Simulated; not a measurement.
**SrCo2As2: Hubbard U from linear response**

Wanted: U for Co in SrCo2As2 without fitting to experiment, with its cost and its spread between recipes.

Program: an electronic-structure code. Level of theory: functionals named at each step; plane waves, collinear spin, no spin–orbit coupling. Results are calculated unless marked as measured.

### Step 1. Set-up

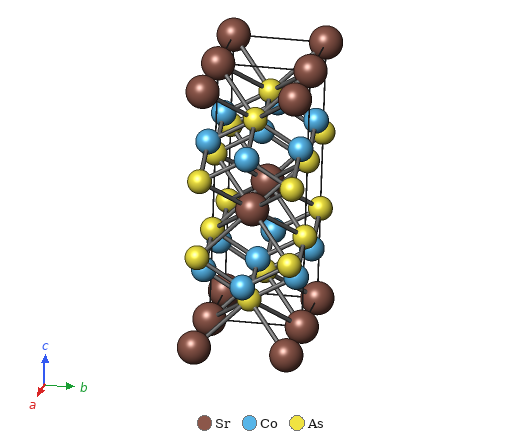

The cell as given, slightly off an axis (strontium brown, cobalt blue, arsenic yellow). 2×1×1 cells are drawn. This picture shows the conventional cell, with its axes. Some periodic images of atoms are drawn too.

The cell comes from a database of computed structures, and need not be the one that the compound takes in experiment.

### Step 2. The magnetic state

The response depends on the magnetic state, so a state is chosen first.

2 starts were run under PBE; the lowest per atom is taken, and its run is shown. Energies are taken at zero occupation width. All starts end ferromagnetic.

File input.yaml:

```yaml
crystal:
  lattice:
    - [-1.990757298, 1.990757298, 5.724363181]
    - [1.990757298, -1.990757298, 5.724363181]
    - [1.990757298, 1.990757298, -5.724363181]
  atoms:
    - { symbol: Sr, position: [0.0, 0.0, 0.0] }
    - { symbol: Co, position: [0.75, 0.25, 0.5], spin: 2.0 }
    - { symbol: Co, position: [0.25, 0.75, 0.5], spin: 2.0 }
    - { symbol: As, position: [0.35135471, 0.35135471, 0.0] }
    - { symbol: As, position: [0.64864529, 0.64864529, 0.0] }
magnetization:
  spin_polarized: true
kpoints:
  mp_grid: { grid: [11, 11, 11] }
hamiltonian:
  xc: pbe
scf:
  occupations: { method: fermi_dirac, width: 0.09 }
output:
  eigenvalues: true
```

On the command line:

```console
dft run input.yaml --threads 4 --pin off --max-ram 8192MiB --backend cpu --events-out ev --progress --plain --runs-dir out
```

Numbers of over 12 decimals in the logs are rounded to 6 here.

What it wrote:

```text
basis.fft_grid_basis auto: the FFT boxes are laid along the combinations [[1, 0, 1], [0, 1, 1], [0, 0, 1]] of the cell's own vectors, 3.982, 3.982 and 6.379 Å long. The dense box has 27×27×45 points. Along the cell's own vectors, as sized, it would have 45×45×45, 2.78 times as many. Of the 16 symmetry operations that the crystal satisfies within crystal.symmetry.tolerance (time reversal apart; of a slab, those that k [...]
Engine: dft, x86_64-unknown-linux-gnu
Pseudopotentials: kind: paw
Pseudopotential: Sr, paw, valence charge 10, recommended cutoff 420 eV (normal), Sr.paw
Pseudopotential: Co, paw, valence charge 17, recommended cutoff 420 eV (normal), Co.paw
Pseudopotential: As, paw, valence charge 15, recommended cutoff 420 eV (normal), As.paw
Functional definition: PBE
  parameter kappa = 0.804
  parameter beta = 0.066725
  exchange = pbe_x(kappa = kappa, mu = beta*pi^2/3)
  correlation = pbe_c(beta = beta)
Crystal: 5 atoms, lattice volume = 90.745 Å³
Basis set: ecut = 420 eV, 1807 PW (Γ), FFT grids on a1+a3, a2+a3, a3
Bands: 47, of which v1, the nominal top of the filled ones, is band 37 counted from 1 (36 counted from 0)
Symmetry: 16 space group operations
Space group: I4/mmm (ITA 139), of the structure as read, at distance tolerance 4.5e-5 Å
Magnetic group: BNS 139.531 (UNI 1191), of the structure as read, at distance tolerance 4.5e-5 Å
k-points: 126 of 1331
Non-local potential: Sr, projectors of the file, l = 0: 3, l = 1: 2, l = 2: 2
Non-local potential: Co, projectors of the file, l = 0: 3, l = 1: 2, l = 2: 3, l = 3: 1
[...]
SCF 1 converged in 15 iterations: F = -23511.839442 eV  dr2 = 2.27e-9
[...]
SCF converged after 15 iterations
Magnetization: 1.1023 μB (37.5512 up, 36.4488 down)
Absolute magnetization: 1.2044 μB (∫|ρ↑−ρ↓|, with the PAW one-centre terms)
Spin contamination: 0.0417 ħ² per cell (⟨S²⟩ above its minimum at these occupations)
Per-site moments (μB) at R_I (Å): [(0.00979705, 1.357015), (0.537952, 0.950506), (0.537952, 0.950506), (0.00204239, 0.950506), (0.00204239, 0.950506)]
Free energy (F): -23511.839442 eV
Harris-Foulkes:  -23511.839442 eV  (|F-HF|=2.04e-9)
Internal energy: -23511.754186 eV  (E = F + TS)
E sigma→0 (E₀):  -23511.796814 eV
Entropy (-TS):   -0.085257 eV (-17.051 meV/atom)
Fermi energy:    13.022736 eV
--- Per-component energies (eV) ---
  E_band       = -1116.252738
  E_kinetic    = 1366.639255
  E_local      = -13060.852835  (includes V_loc(G=0)·N_el)
  E_nonlocal   = -219.634275
  E_hartree    = 6050.602605
  E_xc         = -651.745972
  E_vxc        = -733.860616  (∫ρ·V_xc dr)
  E_paw        = -9404.359305  (= ΣΔE_a)
  E_vpaw       = -569.755060  (= ΣTr[D̂ρ^β])
  E_aug_tail   = 0.000225  (compensation charges beyond the density's cutoff)
  E_ewald      = -7592.403884
  E_smearing   = -0.085257  (= −TS)
  E_closure    = 0.000000  (closes the sum)
  Σ components = -23511.839442   (vs F -23511.839442, Δ=0.00e0)
--- Band table (eV; the first three rows and the last of 252) ---
  k-point 0 ↑: bands = [... 33 lower, 11.8827, 12.1342, 12.1342, 12.1708, 13.7767, 14.9822, 14.9822, 15.6388, ... 6 higher]
  k-point 1 ↑: bands = [... 33 lower, 11.8057, 11.8509, 12.0281, 12.4188, 13.5233, 14.2531, 15.4473, 16.0901, ... 6 higher]
  k-point 2 ↑: bands = [... 33 lower, 11.6780, 11.6804, 11.7774, 12.5436, 13.1452, 13.5866, 15.6376, 16.3508, ... 6 higher]
  k-point 125 ↓: bands = [... 33 lower, 12.3578, 12.5338, 13.0886, 13.2689, 13.3091, 14.6214, 15.1980, 15.4270, ... 6 higher]
```

Wall time 29 s (4 threads of Intel Xeon at 2.70GHz, shared host); peak memory 0.98 GiB.

| start | atoms | final state | energy (meV an atom) |
| --- | --- | --- | --- |
| parallel ++ | 5 | ferromagnetic | 0.0 |
| compensated +− | 5 | ferromagnetic | 0.0 |

Spin moment in the sphere by atom:

| atom | spin moment in the sphere (μB) |
| --- | --- |
| Sr1 | 0.010 |
| Co2 | 0.538 |
| Co3 | 0.538 |
| As4 | 0.002 |
| As5 | 0.002 |

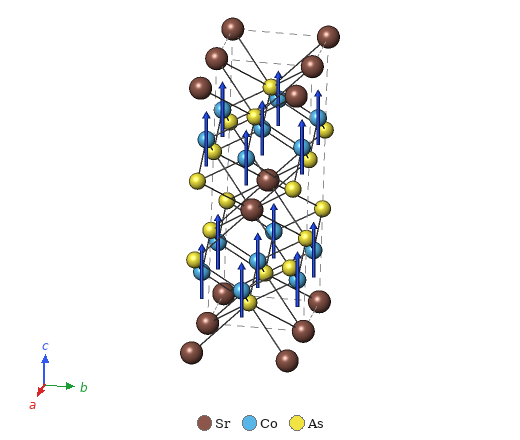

Spin moment in the sphere as arrows, the longest 0.538 μB. Up and down stand for the sign. Arrows give size and sign along the axis of quantisation, drawn up and down the page. 2×1×1 conventional cells are drawn. Some periodic images of atoms are drawn too.

Spin density of the compensated +− start:

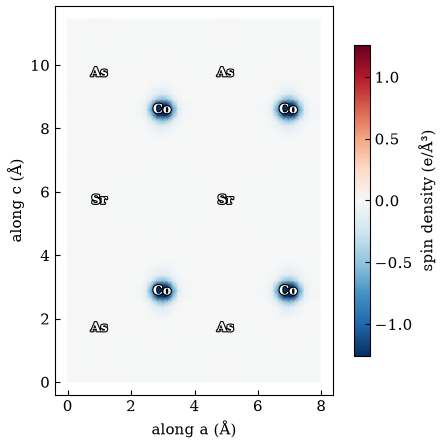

Spin density in the ac plane of the conventional cell at fractional y = 0.000, with atoms of Sr and Co and As within 0.2 Å of it. The map starts off the cell's origin, so that atoms lie inside it.

### Step 3. PBE

A run without U, to see what the plain functional makes of this start.

Changes to input.yaml since step 2:

```diff
@@ -7,4 +7,4 @@
     - { symbol: Sr, position: [0.0, 0.0, 0.0] }
-    - { symbol: Co, position: [0.75, 0.25, 0.5], spin: 2.0 }
-    - { symbol: Co, position: [0.25, 0.75, 0.5], spin: 2.0 }
+    - { symbol: Co, position: [0.75, 0.25, 0.5], spin: 0.6 }
+    - { symbol: Co, position: [0.25, 0.75, 0.5], spin: 0.6 }
     - { symbol: As, position: [0.35135471, 0.35135471, 0.0] }
@@ -18,3 +18,3 @@
 scf:
-  occupations: { method: fermi_dirac, width: 0.09 }
+  occupations: { method: fermi_dirac, width: 0.1 }
 output:
```

What it wrote:

```text
[...]
Crystal: 5 atoms, lattice volume = 90.745 Å³
Basis set: ecut = 420 eV, 1807 PW (Γ), FFT grids on a1+a3, a2+a3, a3
Bands: 46, of which v1, the nominal top of the filled ones, is band 37 counted from 1 (36 counted from 0)
Symmetry: 16 space group operations
[...]
k-points: 126 of 1331
[...]
Starting moments: Σ|m| = 1.2 μB on 2 of 5 sites
[...]
SCF iter   1: F=—  HF=-23512.135372 eV  |F-HF|=—  |Δ(HF+E_count)|=         —  Δρ=8.71e-2 (↑8.71e-2 ↓3.98e-2)  dr2=1.18e1  dr2_m=5.51e-1  M=0.342 μB ∫|m|=0.451 μB  β_m=0.30  ethr=3.10e-3  ⟨swp⟩=7.3  Hψ=49753  notcnv=0  defer=36
[...]
SCF iter  15: F=-23511.849577 eV  HF=-23511.849577 eV  |F-HF|=3.30e-9  |Δ(HF+E_count)|=  4.51e-10  Δρ=1.12e-6 (↑1.01e-6 ↓1.12e-6)  dr2=4.01e-9  dr2_m=3.16e-12  M=1.081 μB ∫|m|=1.181 μB  ethr=9.67e-12  ⟨swp⟩=8.0  Hψ=36609  notcnv=0
SCF 1 converged in 15 iterations: F = -23511.849577 eV  dr2 = 4.01e-9
[...]
SCF converged after 15 iterations
Magnetization: 1.0809 μB (37.5405 up, 36.4595 down)
Absolute magnetization: 1.1811 μB (∫|ρ↑−ρ↓|, with the PAW one-centre terms)
[...]
Per-site moments (μB) at R_I (Å): [(0.00934404, 1.357015), (0.527993, 0.950506), (0.527993, 0.950506), (0.00207044, 0.950506), (0.00207044, 0.950506)]
Free energy (F): -23511.849577 eV
[...]
Internal energy: -23511.741496 eV  (E = F + TS)
E sigma→0 (E₀):  -23511.795537 eV
Entropy (-TS):   -0.108081 eV (-21.616 meV/atom)
Fermi energy:    13.022494 eV
[...]
--- Band table (eV; the first three rows and the last of 252) ---
  k-point 0 ↑: bands = [... 33 lower, 11.8853, 12.1362, 12.1362, 12.1796, 13.7787, 14.9836, 14.9836, 15.6393, ... 5 higher]
  k-point 1 ↑: bands = [... 33 lower, 11.8082, 11.8555, 12.0301, 12.4249, 13.5253, 14.2549, 15.4489, 16.0912, ... 5 higher]
  k-point 2 ↑: bands = [... 33 lower, 11.6815, 11.6832, 11.7794, 12.5499, 13.1472, 13.5890, 15.6384, 16.3525, ... 5 higher]
  k-point 125 ↓: bands = [... 33 lower, 12.3541, 12.5288, 13.0869, 13.2646, 13.2994, 14.6187, 15.1953, 15.4242, ... 5 higher]
```

The job ended after 33 s (4 threads; peak memory 0.97 GiB).

This step gave:

- magnetization: 1.081 μB
- final state: ferromagnetic
- largest moment: 0.528 μB

### Step 4. PBE, one cell

The cheapest recipe shifts the site in the one cell.

Changes to input.yaml since step 3:

```diff
@@ -14,5 +14,8 @@
 kpoints:
-  mp_grid: { grid: [11, 11, 11] }
+  mp_grid: { grid: [10, 10, 10] }
 hamiltonian:
   xc: pbe
+  hubbard:
+    sites: [{ species: Co, l: d, u_eff: linear-response }]
+    projectors: ortho-atomic
 scf:
```

What it wrote:

```text
[...]
davidson cushion auto → off  (block headroom 8 ≥ Hubbard manifold empty extent 3; pin scf.eigensolver.cushion to override)
LR-U cycle 1: input U_eff = [0.000, 0.000] eV
Crystal: 5 atoms, lattice volume = 90.745 Å³
Basis set: ecut = 420 eV, 1807 PW (Γ), FFT grids on a1+a3, a2+a3, a3
Bands: 46, of which v1, the nominal top of the filled ones, is band 37 counted from 1 (36 counted from 0)
Symmetry: 16 space group operations
[...]
k-points: 102 of 1000
[...]
Starting moments: Σ|m| = 1.2 μB on 2 of 5 sites
[...]
iter 1 solved again at ethr=1.73e-3 eV; its pass at ethr=1.00e-1 eV (dr2=1.28e0 eV) is discarded
[...]
SCF iter   9: F=—  HF=-23511.847120 eV  |F-HF|=—  |Δ(HF+E_count)|=   1.10e-3  Δρ=8.51e-4 (↑8.51e-4 ↓2.44e-4)  dr2=7.33e-4  dr2_m=9.59e-5  M=1.023 μB ∫|m|=1.111 μB  β_m=0.30  ethr=4.45e-7  ⟨swp⟩=4.0  Hψ=24995  notcnv=0
[...]
spin-set hold released at iteration 9 (site moments contracting): the magnetisation degrees of freedom join the quasi-Newton model from the next iteration; the mixer history was flushed
SCF iter  10: F=—  HF=-23511.847952 eV  |F-HF|=—  |Δ(HF+E_count)|=   8.32e-4  Δρ=6.08e-4 (↑6.08e-4 ↓4.33e-4)  dr2=6.47e-5  dr2_m=2.20e-4  M=1.029 μB ∫|m|=1.118 μB  β_m=0.65  ethr=4.45e-7  ⟨swp⟩=3.3  Hψ=18287  notcnv=0
[...]
SCF iter  22: F=-23511.849471 eV  HF=-23511.849471 eV  |F-HF|=7.28e-12  |Δ(HF+E_count)|=  1.46e-11  Δρ=2.17e-8 (↑2.17e-8 ↓2.09e-8)  dr2=1.46e-12  dr2_m=9.03e-15  M=1.074 μB ∫|m|=1.175 μB  ethr=1.57e-12 (applied; sched 1.00e-12)  ⟨swp⟩=2.0  Hψ=17282  notcnv=0
SCF 1 converged in 22 iterations: F = -23511.849471 eV  dr2 = 1.46e-12
[...]
Symmetry: 8 space group operations
k-points: 102 of 1000 (time reversal used)
[...]
Starting moments: Σ|m| = 1.2 μB on 2 of 5 sites; this step starts from the density that it was given
[...]
eigensolver tolerance schedule calibrated: the retry pair's looser diagonalisation under-reported the residual by θ = 0.50 (0.24/decade); ethr = c·dr2/N_el runs at the constant in force after the calibration composes with the one it found (an armed cap, an earlier calibration), c = 1.8e-2
[...]
SCF 2 converged in 17 iterations: F = -23511.748353 eV  dr2 = 9.41e-13
LR-U cycle 1: largest |computed − input| of the U and V asked for = 6.8567 eV
LR-U result after 1 cycle(s), on one cell, whose images are shifted too, at d_alpha = 0.0125 eV:
  orbit [1, 2]: n₀ = 8.0902, χ₀ = -0.8474 eV⁻¹, χ = -0.1237 eV⁻¹, U = 6.857 eV (written back: yes)
Signs of the perturbation — each orbit's converged response is one sign's alone; on orbit [1, 2], the minus sign is not solved: the plus sign's trace and free energy read its response alike
[...]
SCF 3 converged in 25 iterations: F = -23503.364936 eV  dr2 = 6.89e-9
[...]
Symmetry: 4 space group operations
k-points: 282 of 1000
[...]
SCF 4 converged in 9 iterations: F = -23504.235194 eV  dr2 = 3.34e-9
[...]
SCF 5 converged in 2 iterations: F = -23504.235194 eV  dr2 = 1.38e-10
Symmetry: 2 space group operations
k-points: 504 of 1000
[...]
SCF 6 converged in 2 iterations: F = -23504.235194 eV  dr2 = 2.04e-10
k-points: 282 of 1000 (time reversal used)
[...]
SCF 7 converged in 7 iterations: F = -23504.648565 eV  dr2 = 1.30e-8
[...]
SCF 8 converged in 2 iterations: F = -23504.648565 eV  dr2 = 7.38e-9
Symmetry: 1 space group operations
k-points: 504 of 1000 (time reversal used)
[...]
SCF 9 converged in 2 iterations: F = -23504.648565 eV  dr2 = 5.98e-8
SCF converged after 2 iterations
Stability not told: the SCF's own minimisation came to no verdict on its close; the lowest value that the minimisation read is 1.8e-2 (residual 9.3e-4): no lower mode is shown, and none is ruled out
Magnetization: 3.5372 μB (38.7686 up, 35.2314 down)
Absolute magnetization: 3.9917 μB (∫|ρ↑−ρ↓|, with the PAW one-centre terms)
[...]
Per-site moments (μB) at R_I (Å): [(0.019195, 1.357015), (1.726689, 0.950506), (1.726689, 0.950506), (-0.057344, 0.950506), (-0.057344, 0.950506)]
Free energy (F): -23504.648565 eV
[...]
Internal energy: -23504.605628 eV  (E = F + TS)
E sigma→0 (E₀):  -23504.627097 eV
Entropy (-TS):   -0.042937 eV (-8.587 meV/atom)
Fermi energy:    12.991994 eV
[...]
--- Band table (eV; the first three rows and the last of 564) ---
  k-point 0 ↑: bands = [... 33 lower, 8.8261, 9.6793, 10.4637, 10.5827, 13.8718, 14.0941, 14.2101, 15.5498, ... 5 higher]
  k-point 1 ↑: bands = [... 33 lower, 8.6646, 9.6965, 10.3055, 10.4626, 13.0331, 13.2598, 15.1725, 15.3701, ... 5 higher]
  k-point 2 ↑: bands = [... 33 lower, 8.4311, 9.6198, 9.9120, 10.2581, 12.2096, 12.3238, 15.0330, 16.4225, ... 5 higher]
  k-point 281 ↓: bands = [... 33 lower, 12.2022, 12.4655, 12.7385, 14.1917, 15.0992, 16.7197, 16.8909, 16.9021, ... 5 higher]
Occupation matrices written to <dir>
```

Elapsed: 19 min, on 4 threads; peak memory 6.6 GiB.

Bare and screened response, and U:

| site | electrons | χ₀ (1/eV) | χ (1/eV) | U (eV) |
| --- | --- | --- | --- | --- |
| Co2 and 1 alike | 8.090 | -0.8474 | -0.1237 | 6.86 |

For Co2 the on-site elements alone give 1/χ₀ − 1/χ = 6.90 eV, the inverses of the full matrices 6.67 eV, and the program reports 6.86 eV, after an interpolation towards a dense mesh that it makes on unshifted meshes and on single cells of several shells. The state, moments and gap printed next belong to the closing SCF at this U.

This step gave:

| Quantity | Value |
| --- | --- |
| magnetization | 3.537 μB |
| final state | ferromagnetic |
| largest moment | 1.727 μB |

U on Co is 6.86 eV. All images of the site are shifted together here, so the value is not converged.

The run warns that the state on which the response was measured is in doubt.

### Step 5. PBE, q-mesh 2×2×2

A mesh of wavevectors stands for a supercell in which the shifted site is farther from its images.

Changes to input.yaml since step 4:

```diff
@@ -20,2 +20,3 @@
     projectors: ortho-atomic
+    lr: { qmesh: [2, 2, 2] }
 scf:
```

What it wrote:

```text
[...]
LR-U cycle 1: input U_eff = [0.000, 0.000] eV
Crystal: 5 atoms, lattice volume = 90.745 Å³
Basis set: ecut = 420 eV, 1807 PW (Γ), FFT grids on a1+a3, a2+a3, a3
Bands: 46, of which v1, the nominal top of the filled ones, is band 37 counted from 1 (36 counted from 0)
Symmetry: 16 space group operations
[...]
k-points: 102 of 1000
[...]
Starting moments: Σ|m| = 1.2 μB on 2 of 5 sites
[...]
SCF iter  22: F=-23511.849471 eV  HF=-23511.849471 eV  |F-HF|=7.28e-12  |Δ(HF+E_count)|=  1.46e-11  Δρ=2.17e-8 (↑2.17e-8 ↓2.09e-8)  dr2=1.46e-12  dr2_m=9.03e-15  M=1.074 μB ∫|m|=1.175 μB  ethr=1.57e-12 (applied; sched 1.00e-12)  ⟨swp⟩=2.0  Hψ=17282  notcnv=0
SCF 1 converged in 22 iterations: F = -23511.849471 eV  dr2 = 1.46e-12
[...]
LR-U reference ψ shed before the perturbed-orbit SCFs — 0.25 GiB of wavefunction and exchange-operator storage released
NSCF: frozen V_eff on 102 k-points
[...]
DFPT response loops at q = (0, -0.5, 0) (fractional): preconditioner auto → Kerker (q_TF=auto, 2.637 Å⁻¹) (partly filled bands, converged f_vac=0.003); β = 1.00, the filter's whole step (`scf.mixing.beta` (0.30) is not read by the response loops under this deck's `scf.mixing.preconditioner`; to damp them name `kerker` or `kerker_dos`, under which they read `scf.mixing.beta`, and type it under 1.00, their step now; both keys bind the ground state too); Broyden in place of MSR1
[...]
LR-U cycle 1: largest |computed − input| of the U and V asked for = 6.8466 eV
[...]
SCF 4 converged in 2 iterations: F = -23504.240353 eV  dr2 = 7.88e-9
Symmetry: 2 space group operations
k-points: 504 of 1000
[...]
SCF 5 converged in 2 iterations: F = -23504.240353 eV  dr2 = 1.21e-8
k-points: 282 of 1000 (time reversal used)
[...]
SCF 6 converged in 7 iterations: F = -23504.653698 eV  dr2 = 1.31e-8
[...]
SCF 7 converged in 2 iterations: F = -23504.653698 eV  dr2 = 7.23e-9
Symmetry: 1 space group operations
k-points: 504 of 1000 (time reversal used)
[...]
SCF 8 converged in 2 iterations: F = -23504.653698 eV  dr2 = 5.81e-8
SCF converged after 2 iterations
[...]
Magnetization: 3.5372 μB (38.7686 up, 35.2314 down)
Absolute magnetization: 3.9912 μB (∫|ρ↑−ρ↓|, with the PAW one-centre terms)
[...]
Per-site moments (μB) at R_I (Å): [(0.019259, 1.357015), (1.726466, 0.950506), (1.726466, 0.950506), (-0.057245, 0.950506), (-0.057245, 0.950506)]
Free energy (F): -23504.653698 eV
[...]
Internal energy: -23504.610752 eV  (E = F + TS)
E sigma→0 (E₀):  -23504.632225 eV
Entropy (-TS):   -0.042947 eV (-8.589 meV/atom)
Fermi energy:    12.992364 eV
[...]
--- Band table (eV; the first three rows and the last of 564) ---
  k-point 0 ↑: bands = [... 33 lower, 8.8299, 9.6808, 10.4640, 10.5833, 13.8716, 14.0944, 14.2105, 15.5504, ... 5 higher]
  k-point 1 ↑: bands = [... 33 lower, 8.6683, 9.6979, 10.3060, 10.4635, 13.0333, 13.2602, 15.1725, 15.3706, ... 5 higher]
  k-point 2 ↑: bands = [... 33 lower, 8.4348, 9.6211, 9.9124, 10.2597, 12.2100, 12.3244, 15.0334, 16.4224, ... 5 higher]
  k-point 281 ↓: bands = [... 33 lower, 12.2000, 12.4662, 12.7386, 14.1919, 15.0986, 16.7162, 16.8842, 16.8975, ... 5 higher]
Occupation matrices written to <dir>
```

Wall time 23 min (4 threads); peak memory 6.6 GiB; 83 min of CPU time.

Bare and screened response, and U:

| site | electrons | χ₀ (1/eV) | χ (1/eV) | U (eV) |
| --- | --- | --- | --- | --- |
| Co2 and 1 alike | 8.090 | -1.176 | -0.1302 | 6.85 |

For Co2 the on-site elements alone give 1/χ₀ − 1/χ = 6.83 eV, the inverses of the full matrices 6.81 eV, and the program reports 6.85 eV, after an interpolation towards a dense mesh that it makes on unshifted meshes and on single cells of several shells. The state, moments and gap printed next belong to the closing SCF at this U.

Read from the output:

```
magnetization  : 3.537 μB
final state    : ferromagnetic
largest moment : 1.726 μB
```

U on Co is 6.85 eV here against 6.86 eV (-0.1 %) in the run that differs in the way the response is sampled alone (PBE, one cell), at 1.2 times its CPU time.

The run warns that the state on which the response was measured is in doubt.

### Step 6. PBE, q-mesh 2×2×2

This input is changed on purpose, to see how the response run answers a poor choice.

Changes to input.yaml since step 5:

```diff
@@ -14,3 +14,3 @@
 kpoints:
-  mp_grid: { grid: [10, 10, 10] }
+  mp_grid: { grid: [14, 14, 14] }
 hamiltonian:
@@ -21,4 +21,6 @@
     lr: { qmesh: [2, 2, 2] }
+    lr_supercell: 2
 scf:
   occupations: { method: fermi_dirac, width: 0.1 }
+  max_iter: 100
 output:
```

What it wrote:

```text
Error: hamiltonian.hubbard.lr.qmesh with hamiltonian.hubbard.lr_supercell — the two are ways to one end, a shift with its images far off; keep one of them
```

Wall time 0.04 s (4 threads); peak memory 0.038 GiB.

The program refused the input before any cycle.

The program's message: “Error: hamiltonian.hubbard.lr.qmesh with hamiltonian.hubbard.lr_supercell — the two are ways to one end, a shift with its images far off; keep one of them”

The fault put into the input: a supercell beside a q mesh.

(Continued in part 2 of 2.)

[Logs and program files are shortened in this print: banners, set-up blocks, solver, clock and traceback lines can be left out without a mark of their own.]

[Logs are printed without paths, hosts, clocks, repeated set-up lines and the standing remarks that a program may print on its own settings, such as how far it seeks lower states.]

[Hosts, paths, dates, database ids (printed as entryN), source tags and the programs' standing remarks are cut or masked in the printed files.]

[Where a cell is said to come from a database of computed structures, the database is the Materials Project.]
